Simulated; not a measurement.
# BN: what the fields show

The calculation's input:

```
crystal:
  lattice:
    - [0.982303369, 0.945825987, 2.9289180295]
    - [-1.4995213864, 0.945825987, 3.1441910895]
    - [-0.2586090087, -1.2034972989, 2.8711903664]
  atoms:
    - { symbol: B, position: [3.6911e-05, 3.6911e-05, 3.6911e-05] }
    - { symbol: "N", position: [0.332396089, 0.332396089, 0.332396089] }
basis:
  ecutwfc: 520.0
kpoints:
  mp_grid: { grid: [12, 12, 12] }
hamiltonian:
  xc: lda
  pseudopotentials: { kind: paw, paw: { folder: soft_1 } }
  dispersion: d3bj
scf:
  occupations: { method: gaussian, width: 0.05 }
output:
  forces: true
  stress: true
  eigenvalues: true
  write_density: true
  write_potential: true
  elf: true
  volumetric_format: npy
```

Run with:

```sh
dft run input.yaml --threads 1 --pin off --max-ram 2048MiB --backend cpu --events-out ev --progress --plain --runs-dir out
```

Below, planes, directions and counts refer to the conventional cell (a = 2.48 Å, b = 2.49 Å, c = 3.12 Å, α = 80.68°, β = 69.30°, γ = 60.27°).

Space group P1; a structure from a database of computed crystals, not necessarily the ambient phase; changed on purpose from its base cell (engineering shear strain xz -0.2200, engineering shear strain yz +0.0733); computed pressure about −2 GPa in this cell; PAW files of the earlier set (soft_1).

Method: DFT LDA+D3(BJ), scalar-relativistic, plane waves, PAW.

In a PAW calculation such maps are meaningful between the atoms, not at the nuclei.

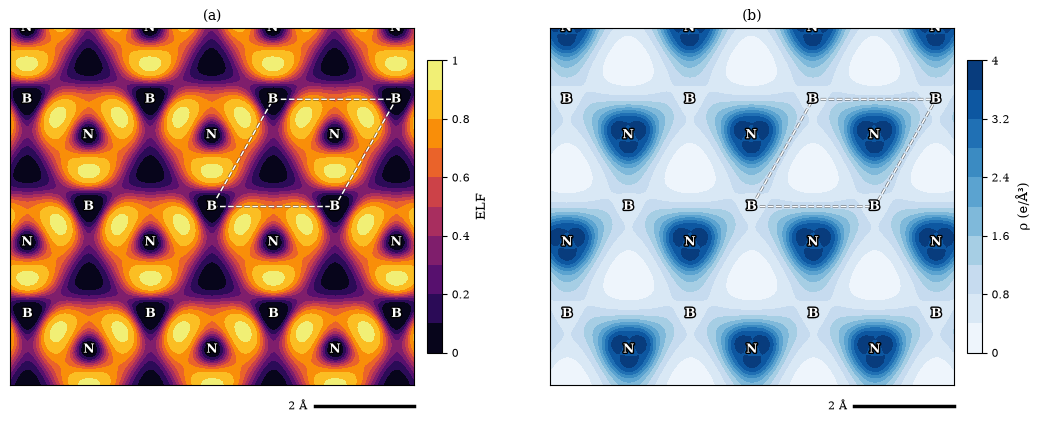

Figure 1. (a) electron localisation function; (b) valence charge density (pseudo) on the (001) plane of the conventional cell.

Interpret the plot.

Answer. Atoms in the plane: B and N.
B–N (1.44 Å): ρ is about 1.8 e/Å³ halfway; the ELF peaks at about 0.95 between the atoms, as expected for a shared but strongly polarised pair.
Between the atoms the lowest density in this plane is 0.15 e/Å³.

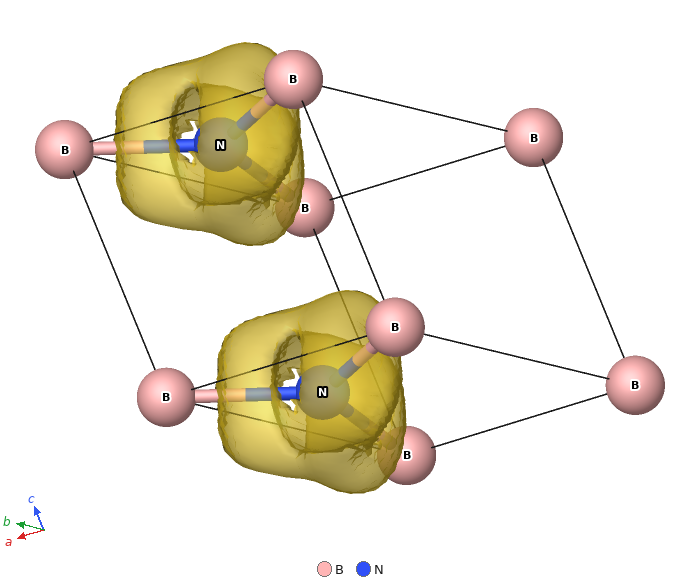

Figure 2. Isosurface of the ELF at 0.75 (yellow), seen at an oblique angle. Core shells and regions of very low density are left out. Sticks mark near contacts.

Identify the bonds, lone pairs and shells in this picture.

Answer. At this value the surface marks out one region on N in which the atom's valence shell and bonds are merged, counted in one cell of 2 atoms. Regions shared between cells count once. Along the contacts the grid gives the following. B–N (1.43 Å): the ELF peaks at about 0.95 between the atoms; a polar covalent bond.

Does the calculation make it a metal, or give it a gap?

Answer. It is gapped, with a Kohn–Sham gap of 2.5 eV on the k-point mesh, an upper bound to the gap of this method.

The LDA+D3(BJ) single point behind this (2 atoms in its input) took 27 s of wall time on one thread of AMD EPYC 7R43 (Zen 3), with a peak memory of 0.53 GiB. The host was shared, and the program was a development build.
